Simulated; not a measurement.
# Ga2O3 (R-3c):In_Ga, thermodynamic levels from a 80-atom cell

Charge states of In_Ga in Ga2O3 (R-3c), set against the band edges. Model: a cell of 80 host atoms with 1 Ga taken out and 1 In put in.

Main program and level: unnamed code; place-levels on PBEsol runs: charge-transition levels and formation energies with image-charge correction and potential alignment at the atomic sites.

## (1) Set-up

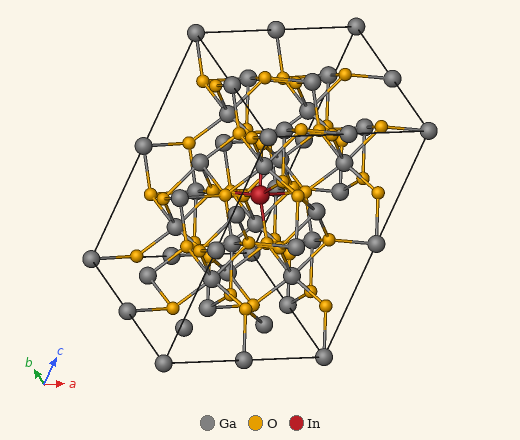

Start, viewed from a free direction; gallium grey, oxygen orange, indium red. Bonds to atoms that aren't drawn are left out. Some periodic images of atoms are drawn too.

The cell holds 80 atoms: 31 Ga, 48 O and 1 In. Cell: a = 10.664 Å, b = 10.664 Å, c = 10.664 Å, α = 55.9°, β = 55.9°, γ = 55.9°. It derives from Ga2O3 (space group R-3c). Nearest the centre at fractional (0.572, 0.572, 0.572): In73 at 0.00 Å, O35 at 1.93 Å, O66 at 1.93 Å, O57 at 1.93 Å, O68 at 2.08 Å, O60 at 2.08 Å, O39 at 2.08 Å, Ga74 at 2.84 Å.

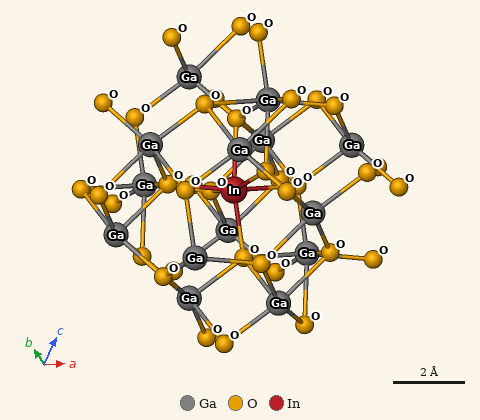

The atoms within 5 Å of the centre.

Coordinates:

```xyz
80
Lattice="5.0005 2.8870 8.9651 -5.0005 2.8870 8.9651 0.0000 -5.7741 8.9651" Properties=species:S:1:pos:R:3 pbc="T T T"
Ga    0.0000    0.0000   11.5073
Ga    0.0000    0.0000    8.6642
Ga    0.0000    0.0000    1.9403
Ga    0.0000    0.0000    4.7835
O     0.7571    1.5757    5.6032
O     0.9861   -1.4435    5.6032
O    -1.7432   -0.1322    5.6032
O    -0.7571   -1.5757    7.8445
O     1.7432    0.1322    7.8445
O    -0.9861    1.4435    7.8445
Ga    0.0000   -2.8870   15.9899
Ga    0.0000   -2.8870   13.1467
Ga    0.0000   -2.8870    6.4229
Ga    0.0000   -2.8870    9.2661
O     0.7571   -1.3113   10.0857
O     0.9861   -4.3306   10.0857
O    -1.7432   -3.0192   10.0857
O    -0.7571   -4.4628   12.3270
O     1.7432   -2.7548   12.3270
O    -0.9861   -1.4435   12.3270
Ga   -2.5002    1.4435   15.9899
Ga   -2.5002    1.4435   13.1467
Ga   -2.5002    1.4435    6.4229
Ga   -2.5002    1.4435    9.2661
O    -1.7432    3.0192   10.0857
O    -1.5142    0.0000   10.0857
O    -4.2434    1.3113   10.0857
O    -3.2573   -0.1322   12.3270
O    -0.7571    1.5757   12.3270
O    -3.4863    2.8870   12.3270
Ga   -2.5002   -1.4435   20.4724
Ga   -2.5002   -1.4435   17.6293
Ga   -2.5002   -1.4435   10.9054
Ga   -2.5002   -1.4435   13.7486
O    -1.7432    0.1322   14.5683
O    -1.5142   -2.8870   14.5683
O    -4.2434   -1.5757   14.5683
O    -3.2573   -3.0192   16.8096
O    -0.7571   -1.3113   16.8096
O    -3.4863    0.0000   16.8096
Ga    2.5002    1.4435   15.9899
Ga    2.5002    1.4435   13.1467
Ga    2.5002    1.4435    6.4229
Ga    2.5002    1.4435    9.2661
O     3.2573    3.0192   10.0857
O     3.4863    0.0000   10.0857
O     0.7571    1.3113   10.0857
O     1.7432   -0.1322   12.3270
O     4.2434    1.5757   12.3270
O     1.5142    2.8870   12.3270
Ga    2.5002   -1.4435   20.4724
Ga    2.5002   -1.4435   17.6293
Ga    2.5002   -1.4435   10.9054
Ga    2.5002   -1.4435   13.7486
O     3.2573    0.1322   14.5683
O     3.4863   -2.8870   14.5683
O     0.7571   -1.5757   14.5683
O     1.7432   -3.0192   16.8096
O     4.2434   -1.3113   16.8096
O     1.5142    0.0000   16.8096
Ga    0.0000    2.8870   20.4724
Ga    0.0000    2.8870   17.6293
Ga    0.0000    2.8870   10.9054
Ga    0.0000    2.8870   13.7486
O     0.7571    4.4628   14.5683
O     0.9861    1.4435   14.5683
O    -1.7432    2.7548   14.5683
O    -0.7571    1.3113   16.8096
O     1.7432    3.0192   16.8096
O    -0.9861    4.3306   16.8096
Ga    0.0000    0.0000   24.9550
Ga    0.0000    0.0000   22.1118
In    0.0000    0.0000   15.3880
Ga    0.0000    0.0000   18.2312
O     0.7571    1.5757   19.0508
O     0.9861   -1.4435   19.0508
O    -1.7432   -0.1322   19.0508
O    -0.7571   -1.5757   21.2921
O     1.7432    0.1322   21.2921
O    -0.9861    1.4435   21.2921
```

Known beforehand: the electronic dielectric constant, (4.48, 4.48, 4.35), and the static one, (13.06, 13.06, 18.86), from a response run on this crystal (DFPT, PBEsol) at that run's own cell.

The cell's shortest repeat is 10.0 Å.

## (2) What was run first

A transition level is the Fermi level at which two charge states cost the same, so each charge needs its own total energy, at its own relaxed structure.

Each atom starts 0.05 Å or so off its site in a random direction: a symmetric start keeps its symmetry, and would miss off-centre moves and Jahn–Teller distortions. Forces are taken at one point at (¼, ¼, ¼). The cell holds 1 electron more than the neutral one, with a uniform background that keeps it neutral on the whole. The electron count is odd, so at least one spin is unpaired; this run locks the moment at 1 μB.

The sampling was tested on the host first: at the k-points planned (1x1x1 shifted 0.25 0.25 0.25) its energy lies 0.008 eV an atom from the dense-mesh value, under the bound of 0.02 eV set for this test; that bounds the host's error, not the defect's.

One state's input; the others differ in charge, spin, start and seed, and in occupations where the table says so.

qm1_M1.relax/input.yaml reads:

```yaml
crystal:
  lattice:
    - [2.50024695, 1.44351827, 4.48255119]
    - [-2.50024695, 1.44351827, 4.48255119]
    - [0.0, -2.88703649, 4.48255121]
  atoms:
    - { symbol: Ga, position: [0.85571286, 0.85571286, 0.85571286] }
    - { symbol: Ga, position: [0.64428714, 0.64428714, 0.64428714] }
    - { symbol: Ga, position: [0.14428714, 0.14428714, 0.14428714] }
    - { symbol: Ga, position: [0.35571286, 0.35571286, 0.35571286] }
    - { symbol: O, position: [0.75, 0.44719662, 0.05280338] }
    - { symbol: O, position: [0.44719662, 0.05280338, 0.75] }
    - { symbol: O, position: [0.05280338, 0.75, 0.44719662] }
    - { symbol: O, position: [0.25, 0.55280338, 0.94719662] }
    - { symbol: O, position: [0.94719662, 0.25, 0.55280338] }
    - { symbol: O, position: [0.55280338, 0.94719662, 0.25] }
  supercell: [2, 2, 2]
  defects: [{ substitution: { at: 72, symbol: In } }]
total_charge: -1
basis:
  ecutwfc: 420
  xc_grid: 2
hamiltonian:
  xc: pbesol
kpoints:
  mp_grid: { grid: [1, 1, 1], shift: [0.25, 0.25, 0.25] }
magnetization:
  spin_polarized: true
  initial_magnetization: 1
  spin_locking: { lock_magnetization: hard }
scf:
  occupations: { method: fixed }
  max_iter: 80
output:
  forces: true
  charged_corrections:
    epsilon: [4.48, 4.48, 4.35]
    static_epsilon: [13.06, 13.06, 18.86]
relax:
  f_tol: 0.02
  max_steps: 80
  random_displacement: { amplitude: 0.05, seed: 1023 }
checkpoint:
  write: "../qm1_M1.relax.run"
  compress: false
  write_wavefunctions: true
  write_every: 100000
```

On the command line:

```sh
dft run input.yaml --threads 8 --pin off --max-ram 22609MiB --backend cpu --events-out ev --progress --plain --runs-dir out
```

The relaxed structure is kept and the sampling changed to a 2×2×2 shifted mesh.

The run of this state that the levels use, under PBEsol:

qm1_M1.point/input.yaml reads:

```yaml
crystal:
  checkpoint: "../qm1_M1.relax.run"
  host: checkpoint
total_charge: -1
basis:
  ecutwfc: 420
  xc_grid: 2
hamiltonian:
  xc: pbesol
kpoints:
  mp_grid: { grid: [2, 2, 2], shift: [0.5, 0.5, 0.5] }
magnetization:
  spin_polarized: true
  initial_magnetization: 1
  spin_locking: { lock_magnetization: hard }
scf:
  occupations: { method: fermi_dirac, width: 0.01 }
  max_iter: 80
output:
  forces: true
  eigenvalues: true
  charged_corrections:
    epsilon: [4.48, 4.48, 4.35]
    static_epsilon: [13.06, 13.06, 18.86]
    defect_position: [0.572144, 0.572144, 0.572144]
  eigenstates: { localisation: true }
  populations: true
  efg: {}
  band_densities: [{ bands: [v1, v1] }, { bands: [c1, c1] }]
  write_density: true
  write_potential: true
  volumetric_format: npy
checkpoint:
  read: "../qm1_M1.relax.run"
  write: "../qm1_M1.point.run"
  compress: false
  write_wavefunctions: false
  write_every: 100000
```

Relaxations under PBEsol at one point at (¼, ¼, ¼); times on 8 threads of Arm Neoverse V2, shared host:

```
charge  moment (μB)  occupations        outcome  steps  largest displacement against the far atoms (Å)     time
    −1            1        fixed      converged      5                                            0.16  2.1 min
     0            0        fixed      converged      5                                            0.16     60 s
    +1            1        fixed  not converged      -                                               -  2.7 min
    +1            1  fermi-dirac      converged      5                                            0.15  3.9 min
```

Single points under PBEsol at a 2×2×2 shifted mesh; times on 8 threads of Arm Neoverse V2, shared host:

```
charge  moment (μB)  occupations    outcome     time
    −1            1  fermi-dirac  converged  3.5 min
     0            0  fermi-dirac  converged     90 s
    +1            1  fermi-dirac  converged  4.1 min
```

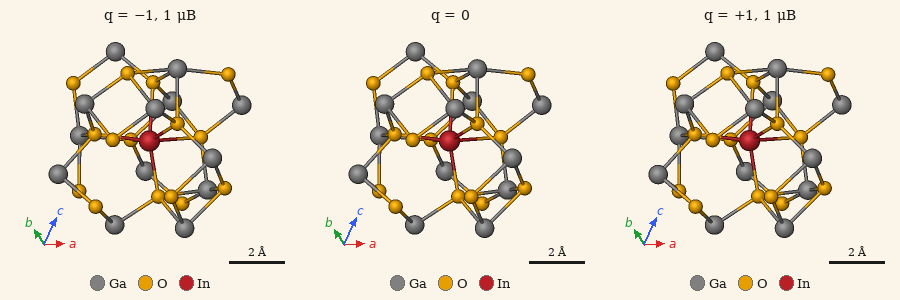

The structures near the centre after relaxation with PBEsol, by charge.

Distances (Å) from In73 to the nearest atoms after relaxation with PBEsol:

```
charge  moment (μB)      1.      2.      3.      4.      5.      6.
    −1            1  O 2.06  O 2.06  O 2.06  O 2.21  O 2.21  O 2.21
     0            0  O 2.06  O 2.06  O 2.06  O 2.21  O 2.21  O 2.21
    +1            1  O 2.06  O 2.06  O 2.06  O 2.20  O 2.20  O 2.20
```

## (3) Levels against the band edges, PBEsol

A charged cell interacts with its images and the background, and its potential has another zero than the host's. place-levels removes the first by a point-charge model, screened by the static dielectric constant since the ions have relaxed around the charge, and the second by comparing potentials at atoms far from the defect.

The host is a run of the defect-free crystal in the same cutoffs, grids and k-points, so that basis and sampling errors cancel in part in the differences. The host is run in a cell of 10 atoms on a matching mesh. Its band edges are searched through the zone by a band path, so the gap is smaller than, or equal to, that on the mesh. Chemical potentials are energies per atom of Ga (alpha-Ga (Cmce)) and In (body-centred tetragonal), run with the same functional and cutoff.

levels.point.yaml reads:

```yaml
host:
  run: host.point.run
states: [qm1_M1.point.run, q0.point.run, qp1_M1.point.run]
geometry_from:
  qm1_M1.point.run: qm1_M1.relax.run
  q0.point.run: q0.relax.run
  qp1_M1.point.run: qp1_M1.relax_smeared.run
  host.point.run: host.relax.run
chemical_potentials:
  Ga:
    energy: -3743.200989
    dataset: "<sha256 of the dataset>"
  In:
    energy: -5525.408991
    dataset: "<sha256 of the dataset>"
epsilon: [4.48, 4.48, 4.35]
static_epsilon: [13.06, 13.06, 18.86]
vertical:
  - { from: qm1_M1.point.run, to: qm1_M1.point_neutral.run }
  - { from: qp1_M1.point.run, to: qp1_M1.point_neutral.run }
```

On the command line:

```sh
dft place-levels levels.point.yaml -- --threads 8 --pin off --max-ram 22609MiB
```

Numbers of over 12 decimals in the logs are rounded to 6 here.

Log:

```text
[... repeated set-up lines and file paths are left out, and long positions are rounded to six places ...]
(+1/0) 0.000 eV above the valence edge (-0.157 eV without the band-filling correction), 2.698 eV under the conduction edge
(0/-1) 2.705 eV above the valence edge (+4.054 eV without the band-filling correction), in the conduction band
formation energy of charge +1: +1.256 eV with the Fermi level at the valence edge
formation energy of charge 0: +1.256 eV with the Fermi level at the valence edge
formation energy of charge -1: +3.962 eV with the Fermi level at the valence edge
vertical -1 to 0: no energy, since no alignment is typed
  the change from vertical[0].from (qm1_M1.point.run) to vertical[0].to (qm1_M1.point_neutral.run): by its potential at epsilon [4.48, 4.48, 4.35] it stands at 0.558 0.558 0.558, with an rms radius of about 6.0 Å (3.5 3.5 3.5 Å across the planes of the cell's [...]
vertical +1 to 0: no energy, since no alignment is typed
  the change from vertical[1].from (qp1_M1.point.run) to vertical[1].to (qp1_M1.point_neutral.run): by its potential at epsilon [4.48, 4.48, 4.35] it stands at 0.517 0.518 0.516, with an rms radius of about 4.3 Å (2.5 2.5 2.5 Å across the planes of the cell's [...]
  edges by pbesol, gap 2.698 eV; the host is sampled to repeats of 20.00 Å
  the defect's cells are sampled to repeats of 20.00 Å, like sampling
  charge +1: -148523.8336 eV with its correction of +0.232 eV, at epsilon [13.06, 13.06, 18.86], aligned at sites: +0.0787 eV, mean over 29 atomic sites at or beyond 5.00 Å from the defect at [0.5721, 0.5721, 0.5721], with +0.000000 for the charge's moments [...]
  states[2] (qp1_M1.point.run): levels filled in part (TS 0.008 eV): its energy is of no whole electron's
  charge 0: +0.000 eV for its dipole among its images, +0.000 omitted
  charge -1: -148501.9494 eV with its correction of -0.032 eV, at epsilon [13.06, 13.06, 18.86], aligned at sites: +0.1856 eV, mean over 29 atomic sites at or beyond 5.00 Å from the defect at [0.5721, 0.5721, 0.5721], with +0.000000 for the charge's moments [...]
  of states[2] (qp1_M1.point.run): it parts from the run at its places by a charge that spreads by about 2.5 Å along one vector (1.4 Å or more is wide), by its potential at epsilon [4.48, 4.48, 4.35], taken for that of held ions (one typed too small widens [...]
  of states[0] (qm1_M1.point.run): it parts from the run at its places by a charge that spreads by about 3.5 Å along one vector (1.4 Å or more is wide), by its potential at epsilon [4.48, 4.48, 4.35], taken for that of held ions (one typed too small widens [...]
  of vertical[0].from (qm1_M1.point.run): its moments are held at its close (magnetization.spin_locking), by a field of 0.520 eV a Bohr magneton, and its energy and levels are of the state that this holds: a run that lets them go can end lower; [...]
  vertical[1].from (qp1_M1.point.run): levels filled in part (TS 0.008 eV): its energy is of no whole electron's
  of vertical[1].from (qp1_M1.point.run): it parts from the run at its places by a charge that spreads by about 2.5 Å along one vector (1.4 Å or more is wide), by its potential at epsilon [4.48, 4.48, 4.35], taken for that of held ions (one typed too small [...]
```

Elapsed: 0.55 s, on 8 threads of Arm Neoverse V2, shared host.

Under PBEsol the gap is 2.70 eV, (+1/0) 0.00 (with band filling), (0/−1) 2.71 (outside the gap) (with band filling) eV.

[end of part 1 of 2]

[Logs are printed without paths, hosts, clocks, repeated set-up lines and the standing remarks that a program may print on its own settings, such as how far it seeks lower states.]

[Hosts, paths, dates, database ids (printed as entryN), source tags and the programs' standing remarks are cut or masked in the printed files.]

[Where a table of states has a column of steps, it counts the stored structures, which are thinned; the runs took as many ionic steps or more.]

[A defect's name tells the site on which it was built; relaxed atoms can leave that site.]

[For some hosts the program warned that the k-mesh of the response run may be too coarse for force constants and the static dielectric constant; such warnings are not shown here.]
